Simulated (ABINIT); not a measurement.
Si: geometry relaxation (part 1 of 2)

System: Si (P6₃/mmc, 4 atoms in the cell).
Method: Kohn-Sham DFT of a periodic cell, PBEsol, JTH PAW PBE v2.0, no spin polarisation (ABINIT 10.8.3).

The structure derives from a Materials Project entry.

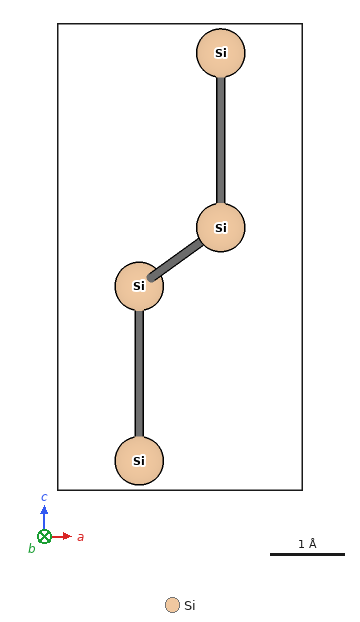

Figure 1. The structure as given in the input (ball-and-stick view of the cell of the calculation, along the b axis).

**The input**
```
# Pseudopotentials
pp_dirpath "./"
pseudos "Si.GGA_PBE-JTH.xml"

# Structure
acell 3.8313174605 3.8313174606 6.3326220002 Angstrom
rprim
     1.0000000000     0.0000000000     0.0000000000
    -0.5000000000     0.8660254038     0.0000000000
     0.0000000000     0.0000000000     1.0000000000
ntypat 1
znucl 14
natom 4
typat 1 1 1 1
xred
     0.6666666667     0.3333333333     0.9369905000
     0.3333333333     0.6666666667     0.4369905000
     0.6666666667     0.3333333333     0.5630095000
     0.3333333333     0.6666666667     0.0630095000
chkprim 0
chksymtnons 0
tolsym 1.0e-6

# Plane-wave basis
ecut 15.0
pawecutdg 30.0
pawxcdev 0

# k points
kptopt 1
ngkpt 8 8 4
nshiftk 1
shiftk 0.0 0.0 0.0

# Exchange and correlation
ixc -116133

# Bands and occupations
nband 12
occopt 3
tsmear 0.05 eV

# SCF cycle
nstep 100
tolvrs 1.0e-9

# Output
iomode 3
prtwf 0
prtden 0
prteig 0
prtebands 0

# Relaxation
ionmov 2
ntime 60
tolmxf 0.0001
optcell 2
dilatmx 1.08
ecutsm 0.5
```

Launched with:
```bash
abinit run.abi > log 2>&1
```

**The program's output**
```
.Version 10.8.3 of ABINIT
 Symmetries : space group P6_3/m m c (#194); Bravais hP (primitive hexag.)
================================================================================
 Values of the parameters that define the memory need of the present run
     intxc =       0    ionmov =       2      iscf =      17    lmnmax =       8
     lnmax =       4     mgfft =      48  mpssoang =       2    mqgrid =    3187
     natom =       4  nloc_mem =       2    nspden =       1   nspinor =       1
    nsppol =       1      nsym =      24    n1xccc =       1    ntypat =       1
    occopt =       3   xclevel =       2
       mpw =        1910          nfft =       43200          nkpt =          30
 PAW method is used; the additional fine FFT grid is defined by:
   mgfftf=        64    nfftf =    102400
================================================================================
================================================================================

--------------------------------------------------------------------------------
------------- Echo of variables that govern the present computation ------------
--------------------------------------------------------------------------------
 -outvars: echo values of preprocessed input variables --------
            acell      7.2401407018E+00  7.2401407019E+00  1.1966921239E+01 Bohr
              amu      2.80855000E+01
          chkprim           0
      chksymtnons           0
          dilatmx      1.08000000E+00
             ecut      1.50000000E+01 Hartree
           ecutsm      5.00000000E-01 Hartree
           ionmov           2
              ixc     -116133
         kptrlatt        8    0    0      0    8    0      0    0    4
          kptrlen      4.78676850E+01
            natom           4
            nband          12
            ngfft          30      30      48
          ngfftdg          40      40      64
             nkpt          30
            nstep         100
             nsym          24
            ntime          60
           ntypat           1
           occopt           3
          optcell           2
        pawecutdg      3.00000000E+01 Hartree
         pawxcdev           0
           prtden           0
        prtebands           0
           prteig           0
            prtwf           0
            rprim      1.0000000000E+00  0.0000000000E+00  0.0000000000E+00
                      -5.0000000000E-01  8.6602540380E-01  0.0000000000E+00
                       0.0000000000E+00  0.0000000000E+00  1.0000000000E+00
          spgroup         194
           tolmxf      1.00000000E-04
           tolsym      1.00000000E-06
           tolvrs      1.00000000E-09
           tsmear      1.83746611E-03 Hartree
            typat      1  1  1  1
           useylm           1
           xangst      1.9156587302E+00  1.1060060836E+00  5.9336066543E+00
                      -3.3333085900E-11  2.2120121673E+00  2.7672956542E+00
                       1.9156587302E+00  1.1060060836E+00  3.5653263460E+00
                      -3.3333085900E-11  2.2120121673E+00  3.9901534592E-01
            xcart      3.6200703508E+00  2.0900485917E+00  1.1212891515E+01
                      -6.2990403282E-11  4.1800971833E+00  5.2294308958E+00
                       3.6200703508E+00  2.0900485917E+00  6.7374903435E+00
                      -6.2990403282E-11  4.1800971833E+00  7.5402972383E-01
             xred      6.6666666667E-01  3.3333333333E-01  9.3699050000E-01
                       3.3333333333E-01  6.6666666667E-01  4.3699050000E-01
                       6.6666666667E-01  3.3333333333E-01  5.6300950000E-01
                       3.3333333333E-01  6.6666666667E-01  6.3009500000E-02
            znucl       14.00000

================================================================================

 chkinp: Checking input parameters for consistency.

================================================================================
== DATASET  1 ==================================================================

--- !DatasetInfo
iteration_state: {dtset: 1, }
dimensions: {natom: 4, nkpt: 30, mband: 12, nsppol: 1, nspinor: 1, nspden: 1, mpw: 1910, }
cutoff_energies: {ecut:  15.0, pawecutdg:  30.0, }
electrons: {nelect:   1.60000000E+01, charge:   0.00000000E+00, occopt:   3.00000000E+00, tsmear:   1.83746611E-03, }
meta: {optdriver: 0, ionmov: 2, optcell: 2, iscf: 17, paral_kgb: 0, }
...

 Real(R)+Recip(G) space primitive vectors, cartesian coordinates (Bohr,Bohr^-1):
 R(1)=  7.2401407  0.0000000  0.0000000  G(1)=  0.1381189  0.0797430  0.0000000
 R(2)= -3.6200704  6.2701458  0.0000000  G(2)=  0.0000000  0.1594859  0.0000000
 R(3)=  0.0000000  0.0000000 11.9669212  G(3)=  0.0000000  0.0000000  0.0835637
 Unit cell volume ucvol=  5.4325918E+02 bohr^3
 Angles (23,13,12)=  9.00000000E+01  9.00000000E+01  1.20000000E+02 degrees

 Coarse grid specifications (used for wave-functions):

 getcut: wavevector=  0.0000  0.0000  0.0000  ngfft=  30  30  48
         ecut(hartree)=     17.496   => boxcut(ratio)=   2.13022

 Fine grid specifications (used for densities):

 getcut: wavevector=  0.0000  0.0000  0.0000  ngfft=  40  40  64
         ecut(hartree)=     34.992   => boxcut(ratio)=   2.00839

--- Pseudopotential description ------------------------------------------------
- pspini: atom type   1  psp file is ./Si.GGA_PBE-JTH.xml
 Pseudopotential format is: paw10
 basis_size (lnmax)=  4 (lmn_size=  8), orbitals=   0   0   1   1
 Spheres core radius: rc_sph= 1.90944987
 Shapefunction is BESSEL type: shapef(r,l)=aa(1,l)*jl(q(1,l)*r)+aa(2,l)*jl(q(2,l)*r)
 Radius for shape functions =  1.60149249
 Compensation charge density is not taken into account in XC energy/potential

   3.02865868E+02                                ecore*ucvol(ha*bohr**3)
--------------------------------------------------------------------------------

================================================================================

=== [ionmov= 2] Broyden-Fletcher-Goldfarb-Shanno method (forces)
================================================================================

--- Iteration: ( 1/60) Internal Cycle: (1/1)
--------------------------------------------------------------------------------

---SELF-CONSISTENT-FIELD CONVERGENCE--------------------------------------------

--- !BeginCycle
iteration_state: {dtset: 1, itime: 1, icycle: 1, }
solver: {iscf: 17, nstep: 100, nline: 4, wfoptalg: 10, }
tolerances: {tolvrs: 1.00E-09, }
...

     iter   Etot(hartree)      deltaE(h)  residm     nres2
 ETOT  1  -15.910846589432    -1.591E+01 3.573E-02 4.513E+00
 ETOT  2  -15.924334314605    -1.349E-02 6.068E-03 7.375E-01
 ETOT  3  -15.921721181593     2.613E-03 2.177E-03 1.213E-02
 ETOT  4  -15.921853670971    -1.325E-04 2.307E-04 3.883E-03
 ETOT  5  -15.921909455862    -5.578E-05 3.634E-04 1.019E-04
 ETOT  6  -15.921914527092    -5.071E-06 2.892E-05 1.744E-05
 ETOT  7  -15.921915559454    -1.032E-06 5.496E-05 2.238E-06
 ETOT  8  -15.921915745118    -1.857E-07 5.116E-06 1.156E-07
 ETOT  9  -15.921915800509    -5.539E-08 6.959E-06 7.113E-08
 ETOT 10  -15.921915815056    -1.455E-08 1.497E-06 2.356E-09
 ETOT 11  -15.921915819620    -4.564E-09 1.135E-06 4.791E-09
 ETOT 12  -15.921915820929    -1.309E-09 4.370E-07 7.693E-10

 At SCF step   12       nres2   =  7.69E-10 < tolvrs=  1.00E-09 =>converged.

 Cartesian components of stress tensor (hartree/bohr^3)
  sigma(1 1)=  1.46390446E-05  sigma(3 2)=  0.00000000E+00
  sigma(2 2)=  1.46390445E-05  sigma(3 1)=  0.00000000E+00
  sigma(3 3)=  1.47202383E-05  sigma(2 1)=  1.56850180E-14

--- !ResultsGS
iteration_state: {dtset: 1, itime: 1, icycle: 1, }
comment   : Summary of ground state results
lattice_vectors:
- [  7.2401407,   0.0000000,   0.0000000, ]
- [ -3.6200704,   6.2701458,   0.0000000, ]
- [  0.0000000,   0.0000000,  11.9669212, ]
lattice_lengths: [   7.24014,    7.24014,   11.96692, ]
lattice_angles: [ 90.000,  90.000, 120.000, ] # degrees, (23, 13, 12)
lattice_volume:   5.4325918E+02
convergence: {deltae: -1.309E-09, res2:  7.693E-10, residm:  4.370E-07, diffor: null, }
etotal    :  -1.59219158E+01
entropy   :   0.00000000E+00
fermie    :   2.06212946E-01
cartesian_stress_tensor: # hartree/bohr^3
- [  1.46390446E-05,   1.56850180E-14,   0.00000000E+00, ]
- [  1.56850180E-14,   1.46390445E-05,   0.00000000E+00, ]
- [  0.00000000E+00,   0.00000000E+00,   1.47202383E-05, ]
pressure_GPa:  -4.3149E-01
xred      :
- [  6.6667E-01,   3.3333E-01,   9.3699E-01, Si]
- [  3.3333E-01,   6.6667E-01,   4.3699E-01, Si]
- [  6.6667E-01,   3.3333E-01,   5.6301E-01, Si]
- [  3.3333E-01,   6.6667E-01,   6.3009E-02, Si]
cartesian_forces: # hartree/bohr
- [  4.83476625E-28,   2.79135360E-28,   1.76253341E-04, ]
- [ -1.11571529E-28,  -4.07967064E-28,   1.76253341E-04, ]
- [ -5.57857644E-28,   2.14719507E-29,  -1.76253341E-04, ]
- [  1.85952548E-28,   1.07359754E-28,  -1.76253341E-04, ]
force_length_stats: {min:   1.76253341E-04, max:   1.76253341E-04, mean:   1.76253341E-04, }
...

 Integrated electronic density in atomic spheres:
 ------------------------------------------------
 Atom  Sphere_radius  Integrated_density
    1        1.90945          1.54577017
    2        1.90945          1.54577017
    3        1.90945          1.54577017
    4        1.90945          1.54577017

---OUTPUT-----------------------------------------------------------------------

 Cartesian coordinates (xcart) [bohr]
  3.62007035084526E+00  2.09004859165618E+00  1.12128915154502E+01
 -6.29904032820023E-11  4.18009718331237E+00  5.22943089581199E+00
  3.62007035084526E+00  2.09004859165618E+00  6.73749034346435E+00
 -6.29904032820023E-11  4.18009718331237E+00  7.54029723826182E-01
 Reduced coordinates (xred)
  6.66666666666666E-01  3.33333333333333E-01  9.36990500000000E-01
  3.33333333333333E-01  6.66666666666666E-01  4.36990500000000E-01
  6.66666666666666E-01  3.33333333333333E-01  5.63009500000000E-01
  3.33333333333333E-01  6.66666666666666E-01  6.30095000000000E-02
 Cartesian forces (fcart) [Ha/bohr]; max,rms= 1.76253E-04 1.01760E-04 (free atoms)
  4.83476624874558E-28  2.79135359513202E-28  1.76253341322893E-04
 -1.11571528817206E-28 -4.07967063894944E-28  1.76253341322893E-04
 -5.57857644086029E-28  2.14719507228179E-29 -1.76253341322893E-04
  1.85952548028676E-28  1.07359753658924E-28 -1.76253341322893E-04
 Gradient of E wrt nuclear positions in reduced coordinates (gred)
 -3.50043879010070E-27 -2.03817713984835E-43 -2.10920985377035E-03
  8.07793566946316E-28  2.15411617852351E-27 -2.10920985377035E-03
  4.03896783473158E-27 -2.15411617852351E-27  2.10920985377035E-03
 -1.34632261157719E-27 -2.36873577140610E-43  2.10920985377035E-03
 Scale of Primitive Cell (acell) [bohr]
  7.24014070175351E+00  7.24014070194248E+00  1.19669212392763E+01
 Real space primitive translations (rprimd) [bohr]
  7.24014070175351E+00  0.00000000000000E+00  0.00000000000000E+00
 -3.62007035097124E+00  6.27014577496855E+00  0.00000000000000E+00
  0.00000000000000E+00  0.00000000000000E+00  1.19669212392763E+01
 Unitary Cell Volume (ucvol) [Bohr^3]=  5.43259183753591E+02
 Angles (23,13,12)= [degrees]
  9.00000000000000E+01  9.00000000000000E+01  1.19999999999554E+02
 Lengths [Bohr]
  7.24014070175351E+00  7.24014070204005E+00  1.19669212392763E+01
 Stress tensor in cartesian coordinates (strten) [Ha/bohr^3]
  1.46390446231484E-05  1.56850179802711E-14  0.00000000000000E+00
  1.56850179802711E-14  1.46390445314095E-05  0.00000000000000E+00
  0.00000000000000E+00  0.00000000000000E+00  1.47202382970171E-05
 Total energy (etotal) [Ha]= -1.59219158209291E+01

--- Iteration: ( 2/60) Internal Cycle: (1/1)
--------------------------------------------------------------------------------

---SELF-CONSISTENT-FIELD CONVERGENCE--------------------------------------------

--- !BeginCycle
iteration_state: {dtset: 1, itime: 2, icycle: 1, }
solver: {iscf: 17, nstep: 100, nline: 4, wfoptalg: 10, }
tolerances: {tolvrs: 1.00E-09, }
...

     iter   Etot(hartree)      deltaE(h)  residm     nres2
 ETOT  1  -15.921924181691    -1.592E+01 1.265E-04 2.523E-04
 ETOT  2  -15.921924964383    -7.827E-07 1.681E-07 9.794E-06
 ETOT  3  -15.921924987287    -2.290E-08 1.330E-07 1.953E-06
 ETOT  4  -15.921925002839    -1.555E-08 1.414E-07 7.155E-08
 ETOT  5  -15.921925004330    -1.491E-09 1.119E-07 3.398E-09
 ETOT  6  -15.921925004424    -9.392E-11 1.205E-07 1.412E-10

 At SCF step    6       nres2   =  1.41E-10 < tolvrs=  1.00E-09 =>converged.

 Cartesian components of stress tensor (hartree/bohr^3)
  sigma(1 1)=  1.03910312E-05  sigma(3 2)=  0.00000000E+00
  sigma(2 2)=  1.03910312E-05  sigma(3 1)=  0.00000000E+00
  sigma(3 3)=  1.08044191E-05  sigma(2 1)=  1.56614322E-14
```

Timing: the PBEsol cell relaxation behind this (4 atoms in its input) took 2.6 min of wall time on one thread of Intel Xeon at 2.5 GHz (Skylake/Cascade Lake). The host was shared with other jobs, which can slow a run.
